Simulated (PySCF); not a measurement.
**One shape, several levels: H2S (hydrogen sulfide)**

Aim: a comparison of 6 runs (HF/3-21G, M06-2X/aug-cc-pVTZ, M06-L/aug-cc-pVTZ, PBE/aug-cc-pVTZ, PBE0/aug-cc-pVTZ, SVWN5/aug-cc-pVTZ) of H2S (hydrogen sulfide). Input form: a Python script.

The results are computed with PySCF 2.14.0.

3 further runs of the same task are left out: 3 set aside as unsound or not needed.

**What is known from experiment.**

For the gas, Raman spectroscopy puts the symmetric stretch ν₁ at 2602 cm⁻¹ at room temperature, in a natural fluid inclusion that also holds CH₄, CO₂ and N₂ [3]. Infrared absorption of H₂S diluted in SF₆ has its characteristic peak at 2625 cm⁻¹ [2]. The first is assigned to ν₁ but lies roughly 10 cm⁻¹ below the value of the isolated molecule, as expected for a dense gas mixture. The second is a maximum within the rotational structure, not a band origin, and does not separate the symmetric from the antisymmetric stretch.

In ice at 10 K, H₂S formed from SO₂ and H atoms absorbs at 2559 cm⁻¹ [1]. A small band at 1860 cm⁻¹ in the deuterium experiment is assigned to the D–S stretch of solid D₂S [1]. Both belong to molecules with neighbours, which lower the stretching frequency, so the gas values suit a free-molecule calculation better. Harmonic S–H frequencies should be expected roughly 4% above the measured fundamentals.

Photofragment excitation of jet-cooled H₂S in argon gives a single rovibronic line, 0₀₀–1₁₀ (upper–lower), at 71877.7 cm⁻¹, and a feature dominated by 1₁₀–0₀₀ at 71916.5 cm⁻¹ [4]. The rotationless band origin lies between them. These lines test energy differences between specific levels, not a vertical excitation energy.

Sources

[1] "Chemical pathways of SO2 with hydrogen atoms on interstellar ice analogues" (2024, arXiv:2411.09129)
[2] "Electrochemical and Infrared Absorption Spectroscopy Detection of SF6 Decomposition Products" (2017, doi:10.3390/s17112627)
[3] "Phase transitions in natural C-O-H-N-S fluid inclusions - implications for gas mixtures and the behavior of solid H2S at low temperatures" (2021, doi:10.1038/s41467-021-27269-6)
[4] "Rotational and nuclear-spin level dependent photodissociation dynamics of H2S" (2021, doi:10.1038/s41467-021-24782-6)

This is context; the session makes no direct comparison.

### 1 The structure to begin with

The species is H2S (3 atoms), meant as a singlet with charge 0. As SMILES, `S`. The S1–H3 distance was set to 1.744 Å, away from the relaxed value.

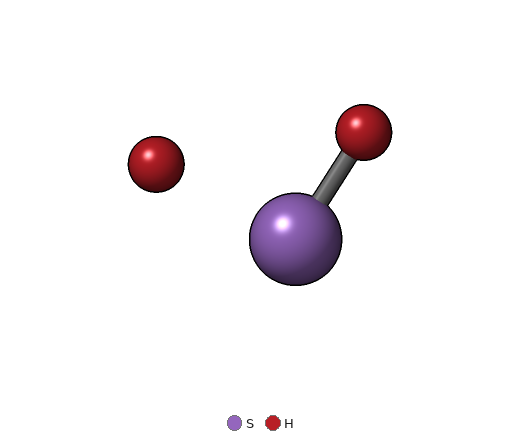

Viewed from a chosen angle; sulfur purple, hydrogen red.

### 2 The energy at HF/3-21G (run 1)

Contents of geometry.xyz:

```xyz
3
H2S
S      0.822132    -0.149665     0.438938
H      0.424532     1.128635     0.357438
H     -0.593400    -0.717100    -0.406300
```

Contents of input.py:

```python
from pyscf import gto

mol = gto.Mole()
mol.atom = 'geometry.xyz'
mol.max_memory = 1860
mol.verbose = 3
mol.basis = '3-21g'
mol.build()

mf = mol.RHF()
mf.conv_tol = 1e-10
mf.kernel()
if not mf.converged:
    mf = mf.newton().run(mf.mo_coeff, mf.mo_occ)

energy = mf.e_tot
print('Final energy', energy)
```

On the command line:

```bash
$ OMP_NUM_THREADS=1 python input.py
```

The program printed:

```text
converged SCF energy = -396.666082476184
Final energy -396.66608247618365
```

Wall time 0.77 s (1 thread of Arm Neoverse V1, shared host); peak memory 0.11 GiB.

### 3 The energy at M06-2X/aug-cc-pVTZ (run 2)

Contents of run.py:

```python
from pyscf import gto, dft

mol = gto.Mole()
mol.atom = 'S 0.822132 -0.149665 0.438938; H 0.424532 1.128635 0.357438; H -0.593400 -0.717100 -0.406300'
mol.verbose = 3
mol.basis = 'aug-cc-pvtz'
mol.max_memory = 1860
mol.charge = 0
mol.build()

calc0 = dft.RKS(mol)
calc0.xc = 'm06-2x'
calc0.conv_tol = 1e-10
calc0.grids.level = 5
calc0.kernel()
if not calc0.converged:
    calc0 = calc0.newton().run(calc0.mo_coeff, calc0.mo_occ)

etot = calc0.e_tot
print('Final energy', etot)
```

On the command line:

```bash
$ OMP_NUM_THREADS=1 python run.py
```

The program printed:

```text
converged SCF energy = -399.342980129594
Final energy -399.3429801295936
```

It took 24 s on 1 thread of Arm Neoverse V1, shared host; peak memory 0.49 GiB.

Run 3 isn't shown in full; the table further down has it.

### 4 A single-point energy at PBE/aug-cc-pVTZ (run 4)

Contents of input.py:

```python
from pyscf import gto, dft

mol = gto.M(
    atom='''
S      1.553604    -0.282826     0.829473
H      0.802249     2.132811     0.675460
H     -1.121363    -1.355123    -0.767796
''',
    charge=0,
    unit='bohr',
    max_memory=1860,
    basis='aug-cc-pvtz',
    verbose=4,
)

mf = dft.RKS(mol, xc='pbe')
mf.grids.level = 5
mf.conv_tol = 1e-10
mf.kernel()
if not mf.converged:
    mf = mf.newton().run(mf.mo_coeff, mf.mo_occ)

etot = mf.e_tot
print('E = %.10f Eh' % etot)
```

On the command line:

```bash
$ OMP_NUM_THREADS=1 python input.py
```

The program printed:

```text
PySCF version 2.14.0

[INPUT] num. atoms = 3
[INPUT] num. electrons = 18
[INPUT] charge = 0
[INPUT] spin (= nelec alpha-beta = 2S) = 0
[INPUT] symmetry False subgroup None
[INPUT] Mole.unit = bohr
[INPUT] Symbol           X                Y                Z      unit          X                Y                Z       unit  Magmom
[INPUT]  1 S      0.822131831594  -0.149665073856   0.438938208673 AA    1.553604000000  -0.282826000000   0.829473000000 Bohr   0.0
[INPUT]  2 H      0.424531888283   1.128634976399   0.357438038888 AA    0.802249000000   2.132811000000   0.675460000000 Bohr   0.0
[INPUT]  3 H     -0.593399744769  -0.717100209594  -0.406300145836 AA   -1.121363000000  -1.355123000000  -0.767796000000 Bohr   0.0

[... 61 lines left out ...]
converged SCF energy = -399.195146572924
E = -399.1951465729 Eh
```

Wall time 9.3 s (1 thread of Arm Neoverse V1, shared host); peak memory 0.44 GiB.

Run 5 isn't shown in full; the table further down has it.

### 5 The energy at SVWN5/aug-cc-pVTZ (run 6)

Contents of input.py:

```python
from pyscf import gto, dft

mol = gto.M(
    atom='''
S    0.822132  -0.149665   0.438938
H    0.424532   1.128635   0.357438
H   -0.593400  -0.717100  -0.406300
''',
    max_memory=1860,
    charge=0,
    basis='aug-cc-pvtz',
    verbose=4,
)

mf = dft.RKS(mol, xc='svwn')
mf.grids.level = 5
mf.conv_tol = 1e-10
mf.kernel()
if not mf.converged:
    mf = mf.newton().run(mf.mo_coeff, mf.mo_occ)

etot = mf.e_tot
print('E(%s) = %.9f' % ('SVWN5', etot))
```

On the command line:

```bash
$ OMP_NUM_THREADS=1 python input.py
```

The program printed:

```text
PySCF version 2.14.0

[INPUT] num. atoms = 3
[INPUT] num. electrons = 18
[INPUT] charge = 0
[INPUT] spin (= nelec alpha-beta = 2S) = 0
[INPUT] symmetry False subgroup None
[INPUT] Mole.unit = angstrom
[INPUT] Symbol           X                Y                Z      unit          X                Y                Z       unit  Magmom
[INPUT]  1 S      0.822132000000  -0.149665000000   0.438938000000 AA    1.553604318241  -0.282825860433   0.829472605664 Bohr   0.0
[INPUT]  2 H      0.424532000000   1.128635000000   0.357438000000 AA    0.802249211114   2.132811044598   0.675459926512 Bohr   0.0
[INPUT]  3 H     -0.593400000000  -0.717100000000  -0.406300000000 AA   -1.121363482317  -1.355122603926  -0.767795724411 Bohr   0.0

[... 60 lines left out ...]
converged SCF energy = -397.980075948563
E(SVWN5) = -397.980075949
```

Run time: 7.2 s. Hardware: 1 thread of Arm Neoverse V1, shared host; peak memory 0.3 GiB.

### 6 Overview of the runs

```
run               level  integration grid  energy (Eh)  dipole moment (D)  HOMO energy (eV)  LUMO energy (eV)  wall time
  1            HF/3-21G                 –  -396.666082               1.68            -10.69              2.11     0.77 s
  2  M06-2X/aug-cc-pVTZ                 5  -399.342980               1.02             -8.73             -1.07       24 s
  3   M06-L/aug-cc-pVTZ                 5  -399.362324               1.00             -6.38             -2.34       20 s
  4     PBE/aug-cc-pVTZ                 5  -399.195147               0.97             -6.25             -2.80      9.3 s
  5    PBE0/aug-cc-pVTZ                 5  -399.225395               1.03             -7.52             -1.86      9.9 s
  6   SVWN5/aug-cc-pVTZ                 5  -397.980076               1.06             -6.32             -2.86      7.2 s
```

### 7 Outcome

```
            quantity          value
 run 6: total energy  -397.98008 Eh
run 6: dipole moment         1.06 D
  run 6: HOMO energy       -6.32 eV
  run 6: LUMO energy       -2.86 eV
run 6: HOMO–LUMO gap        3.46 eV
```

The dipole moment (its size) runs from 0.97 D (PBE/aug-cc-pVTZ) to 1.68 D (HF/3-21G). The two ends differ in method and basis. The HOMO–LUMO gap runs from 3.46 eV (PBE/aug-cc-pVTZ) to 12.80 eV (HF/3-21G). Totals of different functionals can't be ranked against each other. All runs together took 71 s, the longest 24 s.
